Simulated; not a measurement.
# Single-point calculation, with input and output: GdSF

System: GdSF (P4/nmm, 6 atoms in the cell).
Method: DFT PBEsol+U, scalar-relativistic, plane waves, PAW, Ueff = 3 eV on Gd f, spin-polarised.

The structure derives from an entry of the Crystallography Open Database. Figures and captions count atoms from 1; the log counts them from 0 in places.

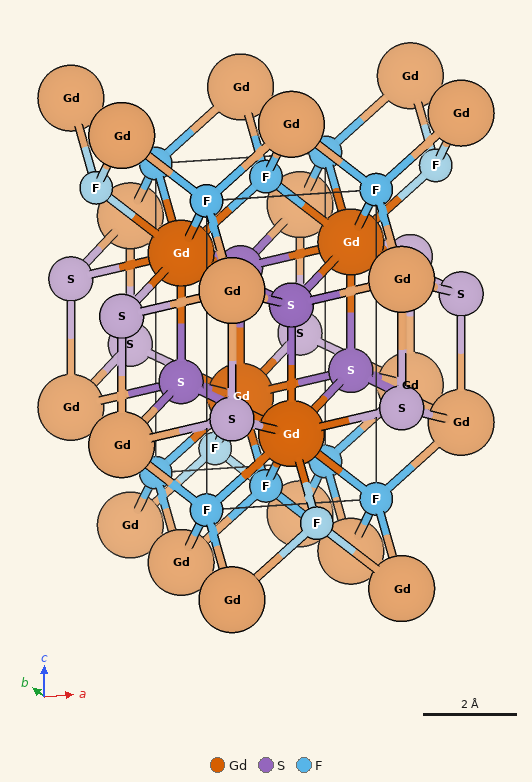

**Figure 1.** The structure (ball-and-stick view of the cell of the calculation, seen slightly off an axis; neighbours outside the cell are drawn fainter). An atom can appear more than once, as a periodic image.

**Input**
```yaml
crystal:
  lattice:
    - [3.84242389, 0.0, 0.0]
    - [0.0, 3.84242389, 0.0]
    - [0.0, 0.0, 6.87566825]
  atoms:
    - { symbol: Gd, position: [0.5, 0.0, 0.2295], spin: 7.0 }
    - { symbol: Gd, position: [0.0, 0.5, 0.7705], spin: 7.0 }
    - { symbol: S, position: [0.5, 0.0, 0.645] }
    - { symbol: S, position: [0.0, 0.5, 0.355] }
    - { symbol: F, position: [0.0, 0.0, 0.0] }
    - { symbol: F, position: [0.5, 0.5, 0.0] }
basis:
  ecutwfc: 420
kpoints:
  mp_grid: { grid: [6, 6, 4] }
hamiltonian:
  xc: pbesol
  hubbard: { sites: [{ species: Gd, l: f, u_eff: 3.0 }] }
scf:
  occupations: { method: gaussian, width: 0.1 }
  lower_state_search: "off"
output:
  forces: true
  stress: true
  eigenvalues: true
  populations: true
  hubbard: { sites: [{ species: Gd, l: f }] }
magnetization:
  spin_polarized: true
```

Run as:
```bash
dft run input.yaml --threads 8 --pin off --max-ram 14336MiB --backend cpu --events-out ev --progress --plain --runs-dir out
```

**Log**
```
Gd: projections on atomic orbitals take those of the free atom [Kr 4d10] 4f7 5s2 5p6 5d1 6s2, of charge +0.00 (hamiltonian.pseudopotentials.projection_atoms); the dataset's partial waves leave at most 2.5e-4 of an orbital's norm unspanned inside its sphere
S: projections on atomic orbitals take those of the free atom [Ne] 3s2 3p4, of charge +0.00 (hamiltonian.pseudopotentials.projection_atoms); the dataset's partial waves leave at most 1.6e-7 of an orbital's norm unspanned inside its sphere
F: projections on atomic orbitals take those of the free atom [He] 2s2 2p5, of charge +0.00 (hamiltonian.pseudopotentials.projection_atoms); the dataset's partial waves leave at most 1.6e-8 of an orbital's norm unspanned inside its sphere
Engine: dft, aarch64-unknown-linux-gnu
Pseudopotentials: kind: paw
Pseudopotential: Gd, paw, valence charge 18, recommended cutoff 420 eV (normal), Gd.paw
Pseudopotential: S, paw, valence charge 6, recommended cutoff 420 eV (normal), S.paw
Pseudopotential: F, paw, valence charge 7, recommended cutoff 420 eV (normal), F.paw
Functional definition: PBEsol
  exchange = pbesol_x
  correlation = pbesol_c
Crystal: 6 atoms, lattice volume = 101.514 Å³
Basis set: ecut = 420 eV, 1967 PW (Γ), exchange–correlation on 54×54×96 points (8 copies of the dense FFT grid, shifted against one another)
Bands: 46, of which v1, the nominal top of the filled ones, is band 31 counted from 1 (30 counted from 0)
Symmetry: 16 space group operations
Space group: P4/nmm (ITA 129), of the structure as read, at distance tolerance 4.7e-5 Å
Magnetic group: BNS 129.411 (UNI 1071), of the structure as read, at distance tolerance 4.7e-5 Å
k-points: 30 of 144
Non-local potential: Gd, projectors of the file, l = 0: 3, l = 1: 2, l = 2: 2, l = 3: 3
Non-local potential: S, projectors of the file, l = 0: 2, l = 1: 2, l = 2: 2
Non-local potential: F, projectors of the file, l = 0: 2, l = 1: 2, l = 2: 1
PAW form: soft (Blöchl's): semilocal exchange-correlation on the pseudo side does not see the compensation charge
PAW frozen core: Gd, regenerated for the run's functional, and the local potential with it (the file was generated under x = pbe(κ = 0.804, μ = 0.2195149727645171), c = pbe(β = 0.06672455060314922))
PAW frozen core: S, regenerated for the run's functional, and the local potential with it (the file was generated under x = pbe(κ = 0.804, μ = 0.2195149727645171), c = pbe(β = 0.06672455060314922))
PAW frozen core: F, regenerated for the run's functional, and the local potential with it (the file was generated under x = pbe(κ = 0.804, μ = 0.2195149727645171), c = pbe(β = 0.06672455060314922))
PAW one-centre angular grid: Gd, 590 points (default); XC on 64 Gauss nodes
PAW one-centre angular grid: S, 110 points (default); XC on 64 Gauss nodes
PAW one-centre angular grid: F, 110 points (default); XC on 64 Gauss nodes
Initial density: superposition of atomic densities (chi_scale 0.1, normalization cell, long waves kept (reshape's long-wave potential 0.89 eV rms))
Starting moments: Σ|m| = 14 μB on 2 of 6 sites
Initial wavefunctions: pseudopotential atomic-orbital guess
Functional: x = pbesol(κ = 0.804, μ = 0.12345679012345678), c = pbesol(β = 0.046)
SCF iter   1: F=—  HF=-21897.782528 eV  |F-HF|=—  |Δ(HF+E_count)|=         —  Δρ=6.23e-1 (↑3.84e-1 ↓6.23e-1)  dr2=1.31e3  dr2_m=3.12e1  M=2.154 μB ∫|m|=2.639 μB  β_m=0.30  ethr=3.10e-3  ⟨swp⟩=6.2  Hψ=10992  notcnv=0
preconditioner: auto → Kerker (q_TF=auto, 2.513 Å⁻¹)  [metal: Δε(μ)=0.001 eV  Ē_g=12.542 eV  σ=0.100 eV  W_gap=0.01  n_scr=36 (ndim 8)  ℏωp=28.1 eV  f_vac=0.000  D(μ)=27.06/eV (n_scr^D=586)]
spin=Collinear: Kerker preconditioning applied to the charge; magnetization (m = ρ↑ − ρ↓) channel mixes plain (no charge-response kernel on spin).
SCF iter   2: F=—  HF=-21973.270554 eV  |F-HF|=—  |Δ(HF+E_count)|=    7.55e1  Δρ=6.98e-1 (↑6.98e-1 ↓3.88e-1)  dr2=1.15e3  dr2_m=2.75e1  M=1.802 μB ∫|m|=1.944 μB  β_m=0.30  ethr=3.10e-3  ⟨swp⟩=12.3  Hψ=13768  notcnv=0  defer=517
SCF iter   3: F=—  HF=-21834.575206 eV  |F-HF|=—  |Δ(HF+E_count)|=    1.39e2  Δρ=3.43e-1 (↑2.70e-1 ↓3.43e-1)  dr2=2.14e1  dr2_m=8.34e1  M=14.000 μB ∫|m|=14.143 μB  β_m=1.00  ethr=3.10e-3  ⟨swp⟩=6.1  Hψ=9564  notcnv=1  defer=469
SCF iter   4: F=—  HF=-21817.271020 eV  |F-HF|=—  |Δ(HF+E_count)|=    1.73e1  Δρ=6.00e-2 (↑3.29e-2 ↓6.00e-2)  dr2=1.07e1  dr2_m=5.19e-1  M=14.000 μB ∫|m|=14.261 μB  β_m=1.00  ethr=3.10e-3  ⟨swp⟩=5.5  Hψ=7960  notcnv=0  defer=302
SCF iter   5: F=—  HF=-21828.106392 eV  |F-HF|=—  |Δ(HF+E_count)|=    1.08e1  Δρ=2.59e-2 (↑2.46e-2 ↓2.59e-2)  dr2=5.19e0  dr2_m=1.16e-2  M=14.000 μB ∫|m|=14.118 μB  β_m=0.30  ethr=3.10e-3  ⟨swp⟩=5.2  Hψ=7225  notcnv=0  defer=307
Mixer restart at iter 5: flushing history
spin-set hold released at iteration 5 (site moments contracting): the magnetisation degrees of freedom join the quasi-Newton model from the next iteration; the mixer history was flushed
SCF iter   6: F=—  HF=-21834.178788 eV  |F-HF|=—  |Δ(HF+E_count)|=    6.07e0  Δρ=1.26e-2 (↑1.24e-2 ↓1.26e-2)  dr2=3.07e0  dr2_m=3.82e-3  M=14.000 μB ∫|m|=14.182 μB  β_m=0.63  ethr=3.10e-3  ⟨swp⟩=3.4  Hψ=5403  notcnv=0  defer=303
SCF iter   7: F=—  HF=-21839.495924 eV  |F-HF|=—  |Δ(HF+E_count)|=    5.32e0  Δρ=1.38e-2 (↑1.22e-2 ↓1.38e-2)  dr2=1.52e0  dr2_m=3.80e-3  M=14.000 μB ∫|m|=14.185 μB  β_m=0.57  ethr=3.10e-3  ⟨swp⟩=4.0  Hψ=6059  notcnv=0  defer=297
SCF iter   8: F=—  HF=-21839.262386 eV  |F-HF|=—  |Δ(HF+E_count)|=   2.34e-1  Δρ=5.19e-3 (↑5.19e-3 ↓5.07e-3)  dr2=7.41e-1  dr2_m=3.69e-3  M=14.000 μB ∫|m|=14.196 μB  β_m=0.78  ethr=2.46e-3  ⟨swp⟩=3.8  Hψ=5094  notcnv=0  defer=294
SCF iter   9: F=—  HF=-21839.098352 eV  |F-HF|=—  |Δ(HF+E_count)|=   1.64e-1  Δρ=3.63e-3 (↑3.63e-3 ↓2.95e-3)  dr2=1.71e-1  dr2_m=1.49e-3  M=14.000 μB ∫|m|=14.186 μB  β_m=0.76  ethr=1.20e-3  ⟨swp⟩=3.6  Hψ=4318  notcnv=0  defer=295
SCF iter  10: F=—  HF=-21839.049631 eV  |F-HF|=—  |Δ(HF+E_count)|=   4.87e-2  Δρ=1.51e-3 (↑1.26e-3 ↓1.51e-3)  dr2=5.51e-3  dr2_m=8.52e-4  M=14.000 μB ∫|m|=14.195 μB  β_m=0.74  ethr=2.76e-4  ⟨swp⟩=3.8  Hψ=5461  notcnv=0  defer=295
SCF iter  11: F=—  HF=-21839.048023 eV  |F-HF|=—  |Δ(HF+E_count)|=   1.61e-3  Δρ=8.62e-4 (↑8.62e-4 ↓6.07e-4)  dr2=1.11e-3  dr2_m=2.72e-4  M=14.000 μB ∫|m|=14.197 μB  β_m=0.83  ethr=8.89e-6  ⟨swp⟩=2.1  Hψ=5160  notcnv=0  defer=295
SCF iter  12: F=—  HF=-21839.048079 eV  |F-HF|=—  |Δ(HF+E_count)|=   5.51e-5  Δρ=1.93e-4 (↑1.61e-4 ↓1.93e-4)  dr2=9.56e-5  dr2_m=1.21e-5  M=14.000 μB ∫|m|=14.200 μB  β_m=0.91  ethr=1.79e-6  ⟨swp⟩=2.0  Hψ=4304  notcnv=0  defer=295
SCF iter  13: F=—  HF=-21839.048104 eV  |F-HF|=—  |Δ(HF+E_count)|=   2.59e-5  Δρ=3.99e-5 (↑3.47e-5 ↓3.99e-5)  dr2=6.06e-6  dr2_m=1.81e-7  M=14.000 μB ∫|m|=14.201 μB  β_m=0.96  ethr=1.54e-7  ⟨swp⟩=2.0  Hψ=4335  notcnv=0  defer=295
SCF iter  14: F=—  HF=-21839.048105 eV  |F-HF|=—  |Δ(HF+E_count)|=   2.03e-7  Δρ=1.04e-5 (↑1.04e-5 ↓1.02e-5)  dr2=5.41e-7  dr2_m=3.70e-9  M=14.000 μB ∫|m|=14.201 μB  β_m=0.98  ethr=9.78e-9  ⟨swp⟩=2.3  Hψ=3779  notcnv=0  defer=295
SCF iter  15: F=-21839.048105 eV  HF=-21839.048105 eV  |F-HF|=3.27e-8  |Δ(HF+E_count)|=   1.54e-7  Δρ=4.04e-6 (↑3.48e-6 ↓4.04e-6)  dr2=8.22e-8  dr2_m=1.10e-9  M=14.000 μB ∫|m|=14.201 μB  ethr=1.61e-10  ⟨swp⟩=12.8  Hψ=18793  notcnv=0
SCF 1 converged in 15 iterations: F = -21839.048105 eV  dr2 = 8.22e-8
  greatest PAW one-centre occupation: 0.998 electrons in one spin orbital (limit 2), on the Gd atom at site 1 (counted from 0), in its partial waves of l = 0
```

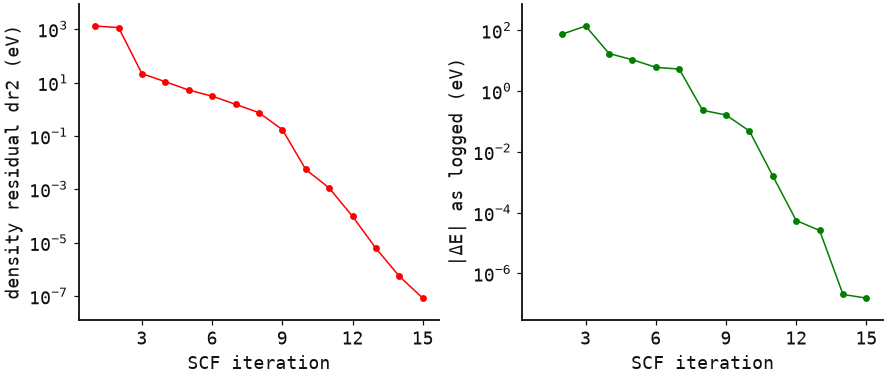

**Figure 2.** Convergence of the self-consistent field: density residual dr2 and size of the energy change against the SCF iteration. The residual falls at every step.

```
SCF converged after 15 iterations
Magnetization: 14.0000 μB (38.0000 up, 24.0000 down)
Absolute magnetization: 14.2013 μB (∫|ρ↑−ρ↓|, with the PAW one-centre terms)
Spin contamination: 0.0187 ħ² per cell (⟨S²⟩ above its minimum at these occupations)
Per-site moments (μB) at R_I (Å): [(6.902818851351176, 1.0255443231757146), (6.902818851351174, 1.0255443231757146), (-0.03825733190657217, 1.1759289668784234), (-0.03825733190657232, 1.1759289668784234), (-0.0033514688763553718, 1.0255443231757146), (-0.003351468876355189, 1.0255443231757146)]
Free energy (F): -21839.048105 eV
Harris-Foulkes:  -21839.048105 eV  (|F-HF|=3.27e-8)
Internal energy: -21839.048105 eV  (E = F + TS)
E sigma→0 (E₀):  -21839.048105 eV
Fermi energy:    11.380620 eV
--- Per-component energies (eV) ---
  E_band       = -51.867834
  E_kinetic    = 1432.980961
  E_local      = -5601.898017  (includes V_loc(G=0)·N_el)
  E_nonlocal   = 785.376252
  E_hartree    = 2295.038956
  E_xc         = -816.236185
  E_vxc        = -886.893184  (∫ρ·V_xc dr)
  E_hubbard    = 0.192557  (on-site DFT+U / exact-exchange correction)
  E_vhub       = -20.788981  (the Hubbard potential's part of the band-sum identity)
  E_paw        = -14247.888151  (= ΣΔE_a)
  E_vpaw       = -350.723407  (= ΣTr[D̂ρ^β])
  E_aug_tail   = 0.004039  (compensation charges beyond the density's cutoff)
  E_ewald      = -5688.149642
  E_core_change = 1.531126  (= ΣΔE_core)
  E_smearing   = -0.000000  (= −TS)
  E_closure    = 0.000000  (closes the sum)
  Σ components = -21839.048105   (vs F -21839.048105, Δ=0.00e0)
--- Forces (eV/Å), atoms counted from 1 ---
  atom   1  Gd     0.00000000     0.00000000    -0.03174830
  atom   2  Gd     0.00000000     0.00000000     0.03174830
  atom   3  S      0.00000000     0.00000000    -0.00592123
  atom   4  S      0.00000000     0.00000000     0.00592123
  atom   5  F      0.00000000     0.00000000     0.00000000
  atom   6  F      0.00000000     0.00000000    -0.00000000
  max |Σ_I F_I| component: 0.00e0 eV/Å
--- Stress (GPa, compression-positive) ---
       -3.675390       0.000000       0.000000
        0.000000      -3.675390       0.000000
        0.000000       0.000000      -3.253403
  P = ⅓ Tr σ = -3.5347 GPa (-35.347 kbar)
--- Band table (eV; the first three rows and the last of 60) ---
  k-point 0 ↑: bands = ["-33.6418", "-33.6303", "-13.4957", "-12.4452", "-10.9531", "-10.9505", "-10.9505", "-10.8989", "-10.8989", "-10.4534", "-1.0619", "-0.2479", "4.5211", "4.5211", "4.6095", "4.6967", "5.0893", "5.0893", "5.2071", "5.2071", "5.2441", "5.2474", "5.2549", "5.2658", "5.2691", "5.2691", "5.4594", "5.4594", "5.7289", "5.7450", "6.5575", "6.5575", "7.9186", "9.2439", "9.2439", "10.5548", "10.9070", "10.9070", "11.8455", "13.6667", "14.3174", "14.4844", "14.8556", "15.0027", "15.9546", "16.0494"]
  k-point 1 ↑: bands = ["-33.6411", "-33.6311", "-13.4931", "-12.4451", "-10.9922", "-10.9463", "-10.9463", "-10.9031", "-10.9031", "-10.4134", "-1.1192", "-0.1751", "4.5216", "4.5216", "4.6291", "4.6962", "5.0921", "5.0921", "5.2068", "5.2068", "5.2465", "5.2593", "5.2593", "5.2600", "5.2605", "5.2633", "5.4702", "5.4702", "5.6069", "5.7165", "6.5439", "6.5439", "8.1033", "9.2825", "9.2825", "10.1462", "10.8807", "10.8807", "12.0514", "13.3728", "14.3885", "14.6331", "14.7693", "15.6678", "16.1056", "16.1056"]
  k-point 2 ↑: bands = ["-33.6402", "-33.6319", "-13.4905", "-12.4451", "-11.0266", "-10.9411", "-10.9411", "-10.9084", "-10.9084", "-10.3781", "-1.1694", "-0.1088", "4.5221", "4.5221", "4.6518", "4.6958", "5.0950", "5.0950", "5.2076", "5.2076", "5.2491", "5.2491", "5.2501", "5.2596", "5.2664", "5.2873", "5.4579", "5.4805", "5.4805", "5.7039", "6.5308", "6.5308", "8.3474", "9.3227", "9.3227", "9.7138", "10.8525", "10.8525", "12.4215", "12.9202", "14.5499", "14.5930", "14.8018", "16.1805", "16.1990", "16.1990"]
  k-point 29 ↓: bands = ["-30.5501", "-30.5501", "-12.9885", "-12.9885", "-8.9572", "-8.9572", "-8.8016", "-8.8016", "-8.5307", "-8.5307", "-0.2711", "-0.2711", "4.3886", "4.3886", "5.5186", "5.5186", "6.5979", "6.5979", "7.5333", "7.5333", "9.4241", "9.4241", "9.8201", "9.8201", "13.3672", "13.3672", "13.4191", "13.4191", "13.4194", "13.4194", "13.4622", "13.4622", "13.5094", "13.5094", "13.5173", "13.5173", "13.5461", "13.5461", "16.2172", "16.2172", "17.1279", "17.1279", "17.2848", "17.2848", "17.7853", "17.7853"]
Occupation matrices written to [file]
--- Löwdin populations: 6 sites ---
  site symbol       q [e]    m [muB]
     0     Gd     17.1756     7.0422
     1     Gd     17.1756     7.0422
     2      S      6.3412    -0.0448
     3      S      6.3412    -0.0448
     4      F      7.4158    -0.0013
     5      F      7.4158    -0.0013
  spilling = 0.002172 (of n_electrons = 62.000000)
--- Occupation matrices: 2 shells (run DFT+U table (all-electron-ortho-atomic); ε = 4.53e-4) ---
  Gd0 f_4F: site group C4v (4mm)
  Gd0 f_4F up     Tr n = 6.9966  λ = 0.999 0.999 0.999 0.999 1.000 1.000 1.000  [7× z3 0.14 E(0.57)]
  Gd0 f_4F dn     Tr n = 0.0614  λ = 0.004 0.004 0.008 0.009 0.012 0.012 0.013  [2× xz2 0.33 E(1.00) | z(x2-y2) 1.00 B1(1.00) | xyz 1.00 B2(1.00) | 2× x(x2-3y2) 0.33 E(1.00) | z3 1.00 A1(1.00)]
  Gd1 f_4F: site group C4v (4mm)
  Gd1 f_4F up     Tr n = 6.9966  λ = 0.999 0.999 0.999 0.999 1.000 1.000 1.000  [7× z3 0.14 E(0.57)]
  Gd1 f_4F dn     Tr n = 0.0614  λ = 0.004 0.004 0.008 0.009 0.012 0.012 0.013  [2× xz2 0.33 E(1.00) | z(x2-y2) 1.00 B1(1.00) | xyz 1.00 B2(1.00) | 2× x(x2-3y2) 0.33 E(1.00) | z3 1.00 A1(1.00)]
  Tr n, λ and their labels are of the run-group-symmetrised matrices; stabiliser: 16 of 32 elements of G0×{1,Θ} (closed), max defect 2.8e-15 at τ = 9.6e-5
```

**File populations.tsv**
```
# site	symbol	l	j	q_up	q_dn
# orbitals = lowdin
# n_electrons = 62.000000
# spilling = 0.002172
# projection_atom_Gd: [Kr 4d10] 4f7 5s2 5p6 5d1 6s2
# projection_atom_S: [Ne] 3s2 3p4
# projection_atom_F: [He] 2s2 2p5
0	Gd	0_5S	-	0.988194	0.990100
0	Gd	0_6S	-	0.211505	0.198733
0	Gd	1_5P	-	2.993341	2.990733
0	Gd	2_5D	-	0.918443	0.814836
0	Gd	3_4F	-	6.997422	0.072337
1	Gd	0_5S	-	0.988194	0.990100
1	Gd	0_6S	-	0.211505	0.198733
1	Gd	1_5P	-	2.993341	2.990733
1	Gd	2_5D	-	0.918443	0.814836
1	Gd	3_4F	-	6.997422	0.072337
2	S	0_3S	-	0.823720	0.826872
2	S	1_3P	-	2.324462	2.366129
3	S	0_3S	-	0.823720	0.826872
3	S	1_3P	-	2.324462	2.366129
4	F	0_2S	-	0.927835	0.926900
4	F	1_2P	-	2.779434	2.781669
5	F	0_2S	-	0.927835	0.926900
5	F	1_2P	-	2.779434	2.781669
```

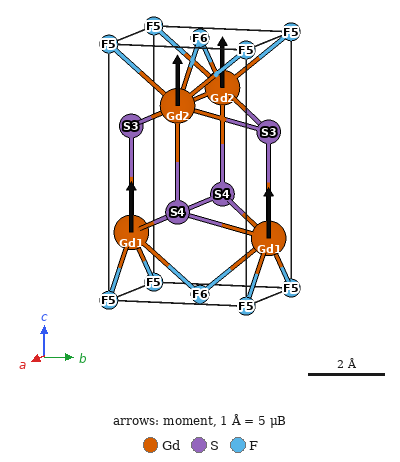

**Figure 3.** Magnetic moments of the sites as black arrows (ball-and-stick view of the cell of the calculation, seen slightly off an axis; atoms are numbered from 1 in the order of the input); small moments hardly show. The run is collinear, so the axis drawn is arbitrary. Site moments: Gd1, Gd2 (6.90 μB). They are counted near the atoms and needn't add up to the moment of the cell.

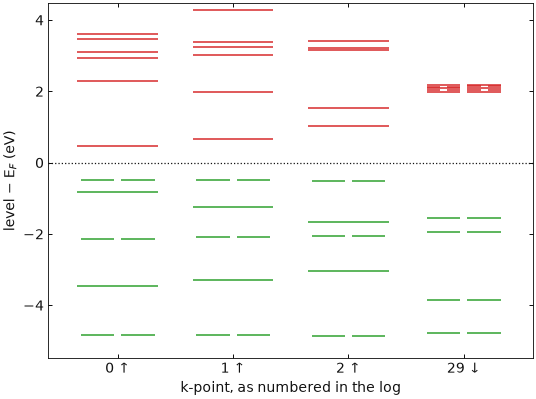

**Figure 4.** Kohn–Sham levels near the Fermi level (dotted) at the few k-points that the log prints; levels within 0.02 eV of each other stand side by side. Among these points the highest filled and lowest empty levels are 0.94 eV apart, which is the gap on the mesh.

**Results in brief**

| quantity | value |
| --- | --- |
| outcome | converged |
| space group (tolerance 0.01 Å) | P4/nmm (129) |
| electrons treated | 62 |
| free energy | −21839.0481 eV |
| Fermi energy | 11.381 eV |
| gap on the k-point mesh | 0.94 eV |
| net moment of the cell | 14.00 μB |
| integrated absolute moment | 14.20 μB |
| pressure | −3.53 GPa |
| largest force (length of the vector) | 0.032 eV/Å |
| hardware | 8 threads of Arm Neoverse V1, 24 GiB of memory available, shared host |
| wall time | 7.8 s (CPU time 51 s) |
| peak memory | 0.74 GiB |

**Remarks**

The electronic state found may not be the lowest one. DFT+U on an f shell has many self-consistent states, and spin–orbit coupling is left out here.
